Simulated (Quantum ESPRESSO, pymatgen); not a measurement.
# The cell of Ge by seven functionals, against the measured one

Germanium, cubic, space group Fd3̄m (No. 227), with a = 5.658 Å, as measured (doi:10.1107/S0021889875010965). The cell and the atoms were relaxed at zero pressure with seven functionals in Quantum ESPRESSO.

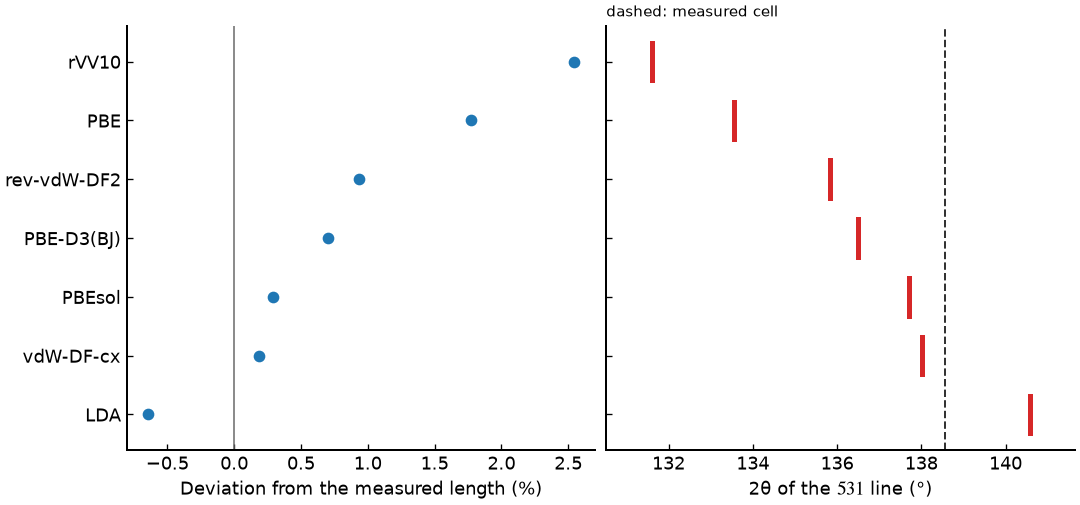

vdW-DF-cx comes closest to the measured volume (+0.6 %); LDA gives the smallest cell (−1.9 %) and rVV10 the largest (+7.8 %). LDA, PBEsol and PBE follow in their usual order: LDA binds most strongly, PBE least. The dispersion correction in PBE-D3(BJ) makes the cell's volume 3.1 % smaller than with PBE alone. In a powder pattern that matters: with Co Kα₁ radiation (1.7890 Å) the (531) line stands at 138.56° for the measured cell and between 131.60° and 140.57° for the computed ones, a smaller cell giving the larger angle. The computed cells leave out thermal expansion and zero-point motion, which usually make a real cell slightly larger; it was measured at 298.15 K.

```
 functional  a (Å)  volume (%)
   measured  5.658            
        LDA  5.621        −1.9
  vdW-DF-cx  5.668        +0.6
     PBEsol  5.674        +0.9
 PBE-D3(BJ)  5.698        +2.1
rev-vdW-DF2  5.711        +2.8
        PBE  5.758        +5.4
      rVV10  5.802        +7.8
```

Run times and hardware (Ge), on shared hosts:

| program | run | level | atoms | k-mesh | cutoff | hardware | wall time |
| --- | --- | --- | --- | --- | --- | --- | --- |
| pymatgen | X-ray powder pattern | – | – | – | – | 4 threads of Arm Neoverse V2 | 1.6 s |
| Quantum ESPRESSO's pw.x | cell relaxation | PBE | 2 | 10×10×10 | 544.2 eV | 4 MPI ranks of Arm Neoverse V1 | 18 s |
| Quantum ESPRESSO's pw.x | cell relaxation | PBEsol | 2 | 10×10×10 | 544.2 eV | 4 MPI ranks of Arm Neoverse V1 | 14 s |
| Quantum ESPRESSO's pw.x | cell relaxation | LDA | 2 | 10×10×10 | 544.2 eV | 4 MPI ranks of Arm Neoverse V1 | 14 s |
| Quantum ESPRESSO's pw.x | cell relaxation | PBE-D3(BJ) | 2 | 10×10×10 | 544.2 eV | 4 MPI ranks of Arm Neoverse V1 | 17 s |
| Quantum ESPRESSO's pw.x | cell relaxation | vdW-DF-cx | 2 | 10×10×10 | 544.2 eV | 4 MPI ranks of Arm Neoverse V1 | 36 s |
| Quantum ESPRESSO's pw.x | cell relaxation | rVV10 | 2 | 10×10×10 | 544.2 eV | 4 MPI ranks of Arm Neoverse V1 | 28 s |
| Quantum ESPRESSO's pw.x | cell relaxation | rev-vdW-DF2 | 2 | 10×10×10 | 544.2 eV | 4 MPI ranks of Arm Neoverse V1 | 41 s |

[This study's Quantum ESPRESSO runs used version 7.5.]
